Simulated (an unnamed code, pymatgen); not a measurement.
# Which functional gets the lattice constants of MgMnGe right?

MgMnGe, tetragonal, space group P4/nmm (No. 129), with a = 3.970 Å and c = 6.552 Å, as measured (Zeitschrift fuer Anorganische und Allgemeine Chemie 624, 119 (1998)). The cell and the atoms were relaxed at zero pressure with three functionals in the unnamed code.

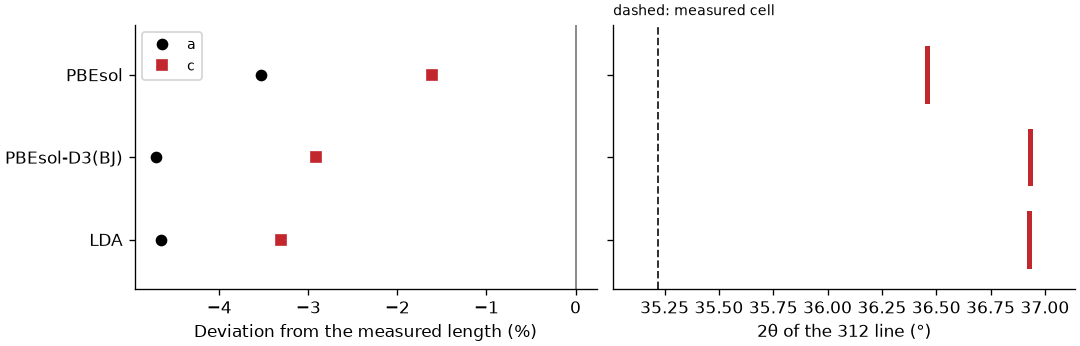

The volume deviates by −12.1 % with LDA, the smallest cell, to −8.4 % with PBEsol, the largest. The dispersion correction in PBEsol-D3(BJ) makes the cell's volume 3.7 % smaller than with PBEsol alone. Measured against experiment, every functional gives a larger c/a, by 1.4 % or more. That can be an error that they share, the magnetic order or lie with the measured cell, its temperature for one. All calculations end in a ferromagnetic state. The spins were started parallel; another magnetic order, which wasn't tried, would change the cell. In a powder pattern that matters: with Mo Kα₁ radiation (0.7093 Å) the (312) line stands at 35.22° for the measured cell and between 36.46° and 36.93° for the computed ones. The computed cells leave out thermal expansion and zero-point motion, which usually make a real cell slightly larger; the temperature of the measurement isn't recorded.

```
   functional  a (Å)  c (Å)  volume (%)
     measured  3.970  6.552            
          LDA  3.785  6.335       −12.1
PBEsol-D3(BJ)  3.783  6.361       −11.9
       PBEsol  3.830  6.447        −8.4
```

What the underlying runs cost (MgMnGe), all on 4 threads of Arm Neoverse V2, shared host:

| program | run | level | atoms | k-mesh | cutoff | wall time |
| --- | --- | --- | --- | --- | --- | --- |
| pymatgen | X-ray powder pattern | – | – | – | – | 1.7 s |
| unnamed code | cell relaxation | PBEsol, spin-polarised | 6 | 8×8×5 | 420 eV | 49 s |
| unnamed code | cell relaxation | LDA, spin-polarised | 6 | 8×8×5 | 420 eV | 47 s |
| unnamed code | cell relaxation | PBEsol-D3(BJ), spin-polarised | 6 | 8×8×5 | 420 eV | 46 s |
